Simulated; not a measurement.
# Al on the Ga site in Al₃GaN₄: how the atoms around it move

Al on the Ga site in Al₃GaN₄, a crystal with space group Pm: charge state +1, in a supercell of 96 atoms whose total spin moment was set to 1 μB. The atoms were relaxed with PBEsol.

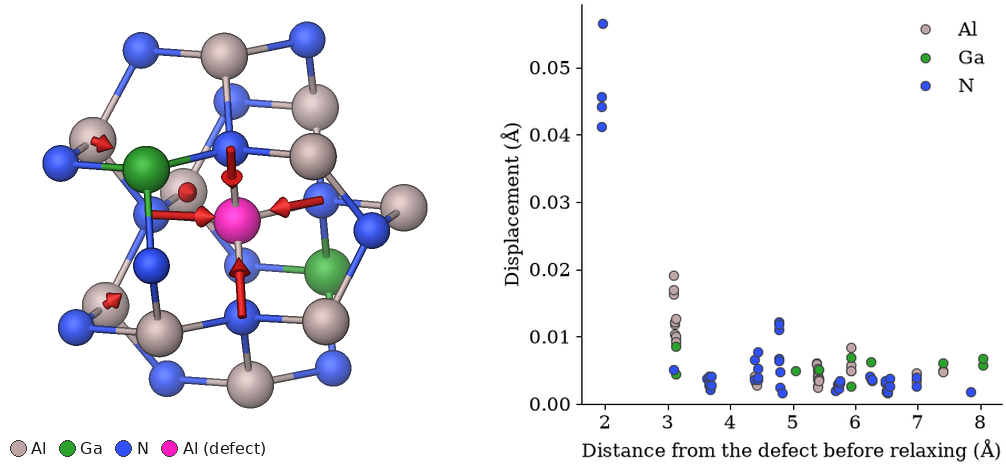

Left: the surroundings of the defect before relaxing, with arrows 27 times as long as the displacements. Right: how far each other atom moves.

The nearest neighbours of the Al atom are four N. Their distance from it shrinks from 1.94 to 1.90 Å on average. The largest displacement of another atom is 0.06 Å; beyond 4.7 Å, half the shortest distance between a defect and its periodic image, no atom moves by more than 0.02 Å.

Cost of the run (relaxation of atoms, PBEsol, spin-polarised, Al37Ga11N48, 96 atoms, charge +1, k-mesh 1×1×1, cutoff 420 eV): 4.3 min of wall time on 4 threads of Arm Neoverse V1, shared host.
